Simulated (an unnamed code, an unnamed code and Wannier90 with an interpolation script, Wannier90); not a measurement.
# Settings in Wannier-interpolated G0W0: ZnCl2 (P4_2/nmc), part 2 of 2

Wanted: errors and cost of interpolated bands of ZnCl2 (P4_2/nmc) under coarser or faulty settings.

Wannier90 4.0.3; maximally localised Wannier functions from the overlaps of LDA states (plane waves, PAW). Known limits of the many-body steps: not at the basis limit; d shell near the gap, gap tends to lie low; coarse k mesh.

So far. Step 2 (Wannier model on 8×8×4, by Wannier90): Near the gap the model misses directly solved bands by 0.3 meV r.m.s. and by 8 meV at most in the window tested. This tests the starting bands, not the corrections carried with them. Step 3 (Wannier model on 8×8×4, by the program's own minimiser): Near the gap the model misses directly solved bands by 0.3 meV r.m.s. and by 8 meV at most in the window tested. This tests the starting bands, not the corrections carried with them.

The database entry behind the starting cell has ideal inner coordinates that were not refined, so it need not match the best structure at ambient conditions.

**4. Wannier model on 4×4×2, by Wannier90**

This step: maximally localised Wannier functions from the overlaps of LDA states (plane waves, PAW).

Input file w.win:

```
num_iter = 1200
conv_tol = 1.0e-8
conv_window = 5
dis_num_iter = 4000
dis_conv_tol = 1.0e-8
dis_mix_ratio = 0.7
write_hr = true
use_ws_distance = false
num_print_cycles = 50
! dft wannier90 interface
! projections by site (counted from 0) and shell: 2 3P, 3 3P, 4 3P, 5 3P, 0 4S, 1 4S
! states of the run's bands (counted from 1): 1-32
num_bands = 32
num_wann  = 14
dis_win_min = -2.92
dis_win_max = 8.75
dis_froz_min = -2.92
dis_froz_max = 5.7
guiding_centres = true

begin unit_cell_cart
Ang
                      3.7                      0.0                      0.0
                      0.0                      3.7                      0.0
                      0.0                      0.0                    10.67
end unit_cell_cart

begin atoms_frac
Zn                       0.0                      0.0                      0.0
Zn                       0.5                      0.5                      0.5
Cl                       0.0                      0.5                    0.125
Cl                       0.0                      0.5                    0.625
Cl                       0.5                      0.0                    0.375
Cl                       0.5                      0.0                    0.875
end atoms_frac

mp_grid = 4 4 2

[... the mesh's points ...]
```

Command:

```bash
$ OMP_NUM_THREADS=1 mpirun -n 4 wannier90.x w > wannier90.x.log
```

Numbers of over 12 decimals in the logs are rounded to 6 here.

What it wrote:

```text
[banner, memory and clock lines left out]
TEM
                                    ------

                              Lattice Vectors (Ang)
                    a_1     3.700000   0.000000   0.000000
                    a_2     0.000000   3.700000   0.000000
                    a_3     0.000000   0.000000  10.670000

                   Unit Cell Volume:     146.07230  (Ang^3)

                        Reciprocal-Space Vectors (Ang^-1)
                    b_1     1.698158   0.000000   0.000000
                    b_2     0.000000   1.698158   0.000000
                    b_3     0.000000   0.000000   0.588865

 *----------------------------------------------------------------------------*
 |   Site       Fractional Coordinate          Cartesian Coordinate (Ang)     |
 +----------------------------------------------------------------------------+
 | zn   1   0.00000   0.00000   0.00000   |    0.00000   0.00000   0.00000    |
 | zn   2   0.50000   0.50000   0.50000   |    1.85000   1.85000   5.33500    |
 | cl   1   0.00000   0.50000   0.12500   |    0.00000   1.85000   1.33375    |
 | cl   2   0.00000   0.50000   0.62500   |    0.00000   1.85000   6.66875    |
 | cl   3   0.50000   0.00000   0.37500   |    1.85000   0.00000   4.00125    |
 | cl   4   0.50000   0.00000   0.87500   |    1.85000   0.00000   9.33625    |
 *----------------------------------------------------------------------------*
                                ------------
                                K-POINT GRID
                                ------------

             Grid size =  4 x  4 x  2      Total points =   32

 *---------------------------------- MAIN ------------------------------------*
 |  Number of Wannier Functions               :                14             |
[...]
Sum of centres and spreads ( 12.950000, 12.950000, 69.355000 )    28.87859431

      1    -0.941E-01     0.5169858851       28.8785943135       0.02  <-- CONV
        O_D=      0.0961317 O_OD=      0.9398021 O_TOT=     28.8785943 <-- SPRD
 Delta: O_D=  0.1833766E-02 O_OD= -0.9596786E-01 O_TOT= -0.9413409E-01 <-- DLTA

             <<<     Delta < 1.000E-08  over  5 iterations     >>>
             <<< Wannierisation convergence criteria satisfied >>>

 Final State
[...]
WF centre and spread   13  (  0.000000, -0.000000,  0.000000 )     3.45909624
  WF centre and spread   14  (  1.850000,  1.850000,  5.335000 )     3.45909624
  Sum of centres and spreads ( 12.950000, 12.950000, 69.355000 )    28.82401116

         Spreads (Ang^2)       Omega I      =    27.842660504
        ================       Omega D      =     0.100298369
                               Omega OD     =     0.881052288
    Final Spread (Ang^2)       Omega Total  =    28.824011161

 Writing checkpoint file w.chk... done

 *---------------------------------------------------------------------------*
 |                               PLOTTING                                    |
 *---------------------------------------------------------------------------*

 All done: wannier90 exiting
```

Numbers from this step:

- gauge-invariant spread: 27.84 Å²
- diagonal spread: 0.1003 Å²
- off-diagonal spread: 0.8811 Å²
- total spread: 28.82 Å²
- disentanglement steps: 25
- r.m.s. interpolation error: 0.006466 eV
- r.m.s. error near the gap: 0.003578 eV

Near the gap the model misses directly solved bands by 3.6 meV r.m.s. and by 46 meV at most in the window tested. This tests the starting bands, not the corrections carried with them.

Frozen up to 4.11 eV; above it the model need not follow the bands. The electronic bands at the labelled points (eV, zero at the valence-band top; v1 is the highest filled band, c1 the lowest empty one):

| point | v4 | v3 | v2 | v1 | c1 | c2 |
| --- | --- | --- | --- | --- | --- | --- |
| Γ | -0.32 | -0.12 | 0.00 | 0.00 | 3.51 | 4.82 |
| X | -0.57 | -0.57 | -0.19 | -0.19 | 4.99 | 4.99 |
| M | -1.55 | -1.55 | -1.09 | -1.09 | 6.10 | 6.10 |
| Γ | -0.32 | -0.12 | 0.00 | 0.00 | 3.51 | 4.82 |
| Z | -0.22 | -0.22 | -0.07 | -0.07 | 4.18 | 4.18 |
| R | -0.82 | -0.82 | -0.19 | -0.19 | 5.05 | 5.05 |
| A | -1.49 | -1.49 | -1.15 | -1.15 | 6.15 | 6.15 |
| Z | -0.22 | -0.22 | -0.07 | -0.07 | 4.18 | 4.18 |
| jump to X | -0.57 | -0.57 | -0.19 | -0.19 | 4.99 | 4.99 |
| R | -0.82 | -0.82 | -0.19 | -0.19 | 5.05 | 5.05 |
| jump to M | -1.55 | -1.55 | -1.09 | -1.09 | 6.10 | 6.10 |
| A | -1.49 | -1.49 | -1.15 | -1.15 | 6.15 | 6.15 |

The same for Kohn-Sham, solved directly:

| point | v4 | v3 | v2 | v1 | c1 | c2 |
| --- | --- | --- | --- | --- | --- | --- |
| Γ | -0.32 | -0.12 | 0.00 | 0.00 | 3.51 | 4.82 |
| X | -0.57 | -0.57 | -0.19 | -0.19 | 4.99 | 4.99 |
| M | -1.55 | -1.55 | -1.09 | -1.09 | 5.99 | 5.99 |
| Γ | -0.32 | -0.12 | 0.00 | 0.00 | 3.51 | 4.82 |
| Z | -0.22 | -0.22 | -0.07 | -0.07 | 4.16 | 4.16 |
| R | -0.82 | -0.82 | -0.19 | -0.19 | 5.05 | 5.05 |
| A | -1.49 | -1.49 | -1.15 | -1.15 | 6.15 | 6.15 |
| Z | -0.22 | -0.22 | -0.07 | -0.07 | 4.16 | 4.16 |
| X | -0.57 | -0.57 | -0.19 | -0.19 | 4.99 | 4.99 |
| R | -0.82 | -0.82 | -0.19 | -0.19 | 5.05 | 5.05 |
| M | -1.55 | -1.55 | -1.09 | -1.09 | 5.99 | 5.99 |
| A | -1.49 | -1.49 | -1.15 | -1.15 | 6.15 | 6.15 |

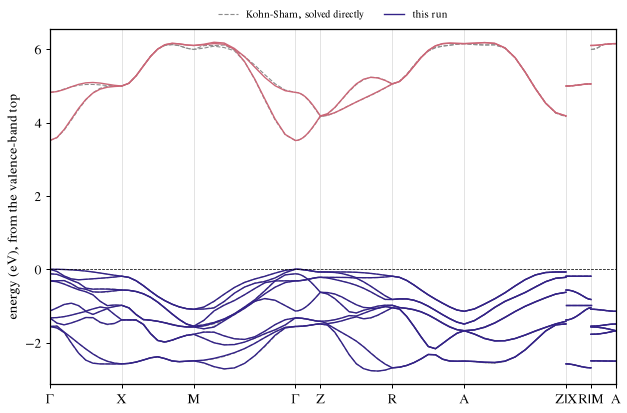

Electronic bands along the path; lines of filled and empty bands in two colours; dashed: Kohn-Sham, solved directly.

**5. A faulty Wannier input**

Changes to w.win since step 4:

```diff
@@ -11,9 +11,9 @@
 ! projections by site (counted from 0) and shell: 2 3P, 3 3P, 4 3P, 5 3P, 0 4S, 1 4S
-! states of the run's bands (counted from 1): 1-32
-num_bands = 32
+! states of the run's bands (counted from 1): 1-29
+num_bands = 29
 num_wann  = 14
-dis_win_min = -2.92
-dis_win_max = 8.75
-dis_froz_min = -2.92
-dis_froz_max = 5.7
+dis_win_min = -4.51
+dis_win_max = 7.15
+dis_froz_min = -4.51
+dis_froz_max = 4.11
 guiding_centres = true
```

What it wrote:

```text
[banner, memory and clock lines left out]
TEM
                                    ------

                              Lattice Vectors (Ang)
                    a_1     3.700000   0.000000   0.000000
                    a_2     0.000000   3.700000   0.000000
                    a_3     0.000000   0.000000  10.670000

                   Unit Cell Volume:     146.07230  (Ang^3)

                        Reciprocal-Space Vectors (Ang^-1)
                    b_1     1.698158   0.000000   0.000000
                    b_2     0.000000   1.698158   0.000000
                    b_3     0.000000   0.000000   0.588865

 *----------------------------------------------------------------------------*
 |   Site       Fractional Coordinate          Cartesian Coordinate (Ang)     |
 +----------------------------------------------------------------------------+
 | zn   1   0.00000   0.00000   0.00000   |    0.00000   0.00000   0.00000    |
 | zn   2   0.50000   0.50000   0.50000   |    1.85000   1.85000   5.33500    |
 | cl   1   0.00000   0.50000   0.12500   |    0.00000   1.85000   1.33375    |
 | cl   2   0.00000   0.50000   0.62500   |    0.00000   1.85000   6.66875    |
 | cl   3   0.50000   0.00000   0.37500   |    1.85000   0.00000   4.00125    |
 | cl   4   0.50000   0.00000   0.87500   |    1.85000   0.00000   9.33625    |
 *----------------------------------------------------------------------------*
                                ------------
                                K-POINT GRID
                                ------------

             Grid size =  4 x  4 x  2      Total points =   32

 *---------------------------------- MAIN ------------------------------------*
 |  Number of Wannier Functions               :                14             |
[...]
|             3         0.000000    0.424540    0.000000     2.774174        |
 |             4         0.424540    0.000000    0.000000     2.774174        |
 |             5         0.000000   -0.424540    0.000000     2.774174        |
 |             6        -0.424540    0.000000    0.000000     2.774174        |
[...]
|                           b_k Directions (Ang^-1)                          |
 |                           -----------------------                          |
 |            No.           x           y           z                         |
 |            ---        --------------------------------                     |
 |             1         0.000000    0.000000    0.294432                     |
 |             2         0.000000    0.424540    0.000000                     |
 |             3         0.424540    0.000000    0.000000                     |
[...]
Starting a new Wannier90 calculation ...

 Reading overlaps from w.mmn    : dft wannier90 interface

 Reading projections from w.amn : dft wannier90 interface

 *------------------------------- DISENTANGLE --------------------------------*
 +----------------------------------------------------------------------------+
 |                              Energy  Windows                               |
 |                              ---------------                               |
 |                   Outer:   -4.51000  to    7.15000  (eV)                   |
 |                   Inner:   -4.51000  to    4.11000  (eV)                   |
 +----------------------------------------------------------------------------+
 ERROR AT K-POINT    1 THERE ARE 22 BANDS INSIDE THE INNER WINDOW AND ONLY14 TARGET BANDS
BANDS: (eV)  -3.87995   -3.87995   -3.86208   -3.86208   -3.71341   -3.65798   -3.57833   -3.57419   -3.29733   -3.29721
  -1.59682   -1.08074    0.03453    0.03453    0.26765    0.26765    0.45511    1.27773    1.27773    1.47050
   1.59467    1.59467    5.10325    6.41529    7.06600
 Exiting.......
 dis_windows: More states in the frozen window than target WFs
 (rank: 0)
```

The run stopped with an error.

The program's words: ERROR AT K-POINT    1 THERE ARE 22 BANDS INSIDE THE INNER WINDOW AND ONLY14 TARGET BANDS dis_windows: More states in the frozen window than target WFs thus causing the job to be terminated. The first process to do so was:

The fault put into this input: windows typed from the Fermi level.

**6. G0W0: 4×4×2 mesh, 549 empty bands, screening to 140 eV**

Now the one-shot GW correction: screening in the RPA, then the self-energy of the levels asked for.

This step: G0W0 on LDA, plane waves, PAW.

Input file input.yaml:

```yaml
crystal:
  lattice:
    - [3.7, 0.0, 0.0]
    - [0.0, 3.7, 0.0]
    - [0.0, 0.0, 10.67]
  atoms:
    - { symbol: Zn, position: [0.0, 0.0, 0.0] }
    - { symbol: Zn, position: [0.5, 0.5, 0.5] }
    - { symbol: Cl, position: [0.0, 0.5, 0.125] }
    - { symbol: Cl, position: [0.0, 0.5, 0.625] }
    - { symbol: Cl, position: [0.5, 0.0, 0.375] }
    - { symbol: Cl, position: [0.5, 0.0, 0.875] }
kpoints:
  mp_grid: { grid: [4, 4, 2] }
hamiltonian:
  xc: lda
scf:
  occupations: { method: fixed }
gw:
  n_empty_bands: 549
  ecut_chi: 140.0
  qp_bands: [v12, c1]
  screening: { model: contour_deformation }
```

Command:

```bash
$ dft run input.yaml --threads 4 --pin off --max-ram 18432MiB --backend cpu --events-out ev --progress --plain --runs-dir out
```

What it wrote:

```text
[...]
Crystal: 6 atoms, lattice volume = 146.072 Å³
Basis set: ecut = 420 eV, 2859 PW (Γ)
Bands: 32, of which v1, the nominal top of the filled ones, is band 26 counted from 1 (25 counted from 0)
Symmetry: 16 space group operations
[...]
k-points: 12 of 32
[...]
0    22      1.2777   -23.9352     3.1497   -19.3210  0.7740    -0.2182    -0.1867  root
[...]
11    24      0.1010   -23.8344     3.6939   -18.5290  0.7627    -1.5603    -1.5106  root
    11    25      0.4481   -20.4529     3.1110   -15.8271  0.7660    -1.1074    -1.0666  root
    11    26      0.4481   -20.4529     3.1110   -15.8271  0.7660    -1.1074    -1.0666  root
    11    27      7.7454    -9.7406    -4.3123   -15.5058  0.8076     9.2234     9.1982  root
[key lines of the parts left out:]
SCF converged after 7 iterations
Free energy (F): -10675.281165 eV
Fermi energy:    1.594667 eV
```

Elapsed: 9.7 min, on 4 threads; peak memory 2.4 GiB; 38 min of CPU time.

The G0W0 gap on the mesh is 6.036 eV.

**7. G0W0: 4×4×2 mesh, 255 empty bands, screening to 84 eV**

Changes to input.yaml since step 6:

```diff
@@ -19,4 +19,4 @@
 gw:
-  n_empty_bands: 549
-  ecut_chi: 140.0
+  n_empty_bands: 255
+  ecut_chi: 84
   qp_bands: [v12, c1]
```

What it wrote:

```text
[...]
Crystal: 6 atoms, lattice volume = 146.072 Å³
Basis set: ecut = 420 eV, 2859 PW (Γ)
Bands: 32, of which v1, the nominal top of the filled ones, is band 26 counted from 1 (25 counted from 0)
Symmetry: 16 space group operations
[...]
k-points: 12 of 32
[...]
0    22      1.2777   -23.9352     3.3443   -19.3210  0.7774    -0.0152     0.0080  root
[...]
11    24      0.1010   -23.8344     3.8405   -18.5290  0.7655    -1.4041    -1.3639  root
    11    25      0.4481   -20.4529     3.3194   -15.8271  0.7685    -0.8878    -0.8582  root
    11    26      0.4481   -20.4529     3.3194   -15.8271  0.7685    -0.8878    -0.8582  root
    11    27      7.7454    -9.7406    -4.0617   -15.5058  0.8091     9.4853     9.4489  root
[key lines of the parts left out:]
SCF converged after 7 iterations
Free energy (F): -10675.281165 eV
Fermi energy:    1.594667 eV
```

The job ended after 93 s (4 threads; peak memory 0.96 GiB; 6 min of CPU time).

The G0W0 gap on the mesh is 6.021 eV.

**8. G0W0: 4×4×2 mesh, 549 empty bands, screening to 140 eV, plasmon pole**

Changes to input.yaml since step 7:

```diff
@@ -19,5 +19,5 @@
 gw:
-  n_empty_bands: 255
-  ecut_chi: 84
+  n_empty_bands: 549
+  ecut_chi: 140.0
   qp_bands: [v12, c1]
-  screening: { model: contour_deformation }
+  screening: { model: godby_needs }
```

What it wrote:

```text
[...]
Crystal: 6 atoms, lattice volume = 146.072 Å³
Basis set: ecut = 420 eV, 2859 PW (Γ)
Bands: 32, of which v1, the nominal top of the filled ones, is band 26 counted from 1 (25 counted from 0)
Symmetry: 16 space group operations
[...]
k-points: 12 of 32
[...]
0    22      1.2777   -23.9352     3.1728   -19.3210  0.7912    -0.1773    -0.1635  root
[...]
11    24      0.1010   -23.8344     3.6635   -18.5290  0.7835    -1.5573    -1.5410  root
    11    25      0.4481   -20.4529     3.0929   -15.8271  0.7895    -1.1048    -1.0847  root
    11    26      0.4481   -20.4529     3.0929   -15.8271  0.7895    -1.1048    -1.0847  root
    11    27      7.7454    -9.7406    -4.2021   -15.5058  0.8214     9.3221     9.3084  root
[key lines of the parts left out:]
SCF converged after 7 iterations
Free energy (F): -10675.281165 eV
Fermi energy:    1.594667 eV
```

The job ended after 14 min (4 threads; peak memory 2.4 GiB; 57 min of CPU time).

The G0W0 gap on the mesh is 6.066 eV.

**9. Interpolated results**

Times are wall times on 4 threads of Arm Neoverse V1, shared host, good to a factor of about two.

| GW mesh | empty bands | cutoff (eV) | frequency | gap on mesh (eV) | gap over zone (eV) | direct gap (eV) | valence width (eV) | GW time |
| --- | --- | --- | --- | --- | --- | --- | --- | --- |
| 4×4×2 | 549 | 140 | contour deformation | 6.036 | 6.036 | 6.036 | 4.482 | 9.7 min |
| 4×4×2 | 255 | 84 | contour deformation | 6.021 | 6.021 | 6.021 | 4.625 | 93 s |
| 4×4×2 | 549 | 140 | plasmon pole | 6.066 | 6.066 | 6.066 | 4.589 | 14 min |

**10. Summary of results**

- 4×4×2 mesh, 549 empty bands, screening to 140 eV: 6.04 eV
- 4×4×2 mesh, 255 empty bands, screening to 84 eV: 6.02 eV
- 4×4×2 mesh, 549 empty bands, screening to 140 eV, plasmon pole: 6.07 eV

In words: The largest change, +0.03 eV in the gap over the zone, comes with 4×4×2 mesh, 549 empty bands, screening to 140 eV, plasmon pole. The first run is a reference, not a converged one, and where a row moves several settings no single cause can be named. The program's own minimiser ends at the same spread as the first model, 32.1 Å², from the same trial orbitals; this need not be the lowest minimum. Coarser Wannier mesh (4×4×2): the miss near the gap goes from under 1 (the model on 8×8×4) to 4 meV and the total spread from 32.1 to 28.8 Å². With 4×4×2 mesh, 255 empty bands, screening to 84 eV the gap over the zone moves by −0.01 eV and that on the mesh by −0.02 eV. With 4×4×2 mesh, 549 empty bands, screening to 140 eV, plasmon pole the gap over the zone moves by +0.03 eV and that on the mesh by +0.03 eV. Gaps over the zone and on the mesh differ where an edge lies off the mesh, or where a GW run starts from another density: the starting gap over the zone is 3.509 eV, on the GW meshes it is 3.509 eV. The 4×4×2 mesh is coarse for this cell (its supercell is 15 Å along the shortest edge). The RPA ε∞ on it, from the LDA start, is 2.88 and 3.33; such meshes misread the long-range screening, most where the gap is narrow. A d shell, filled or nearly so, lies near the gap. One-shot GW converges very slowly in bands there, not always from below, and on a semilocal start the gap tends to come out low; starts rich in exact exchange can overshoot instead.

[Paths, hosts, dates, memory and timing lines, banners, echoed tables and standing remarks are left out of the program output.]

[Logs are printed without paths, hosts, clocks, repeated set-up lines and the standing remarks that a program may print on its own settings, such as how far it seeks lower states.]

[Runs of the session that timed out or met a known fault of the program may be left out.]

[Hosts, paths, dates, database ids (printed as entryN), source tags and the programs' standing remarks are cut or masked in the printed files.]
